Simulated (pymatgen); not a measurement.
# Replacing Ti by Hf in NaTiS₂: what the powder lines tell

NaTiS₂ (space group P3̄m1, No. 164), with a = 3.557 Å and c = 6.721 Å (computed by DFT). Kinematic patterns for neutrons of 1.494 Å, with 40 % of the Ti atoms replaced at random by Hf. Each pattern is scaled to its strongest line.

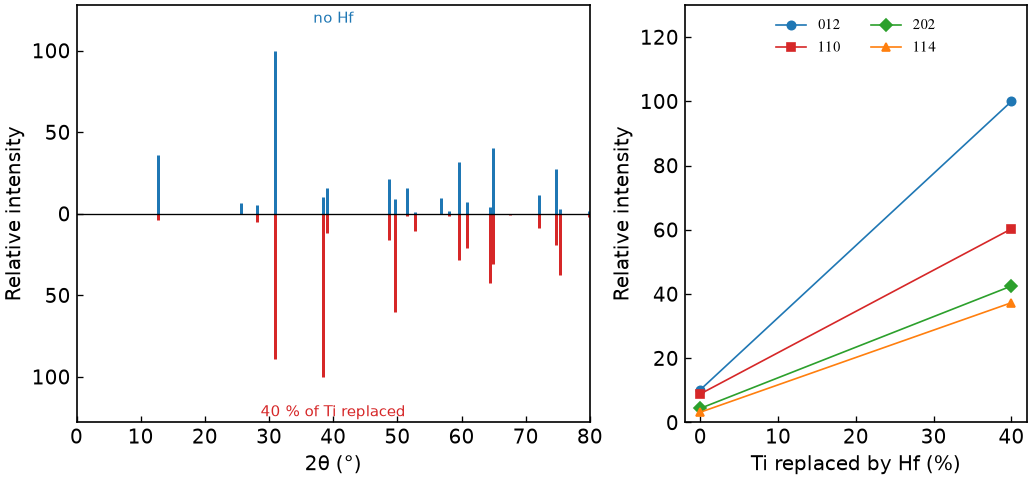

(012) at 38.41° changes most, from 10 % of the strongest line to 100 %. The cell was kept fixed, so the lines stay where they are; in a real solid solution the lattice constants would change too and shift them. The run says nothing on whether this crystal structure is the stable one.

Measured cost of the runs behind these results (pymatgen, neutron powder pattern, NaTiS2): 2 runs, 1.4 to 1.6 s each, on 1 thread of Arm Neoverse V1, shared host.
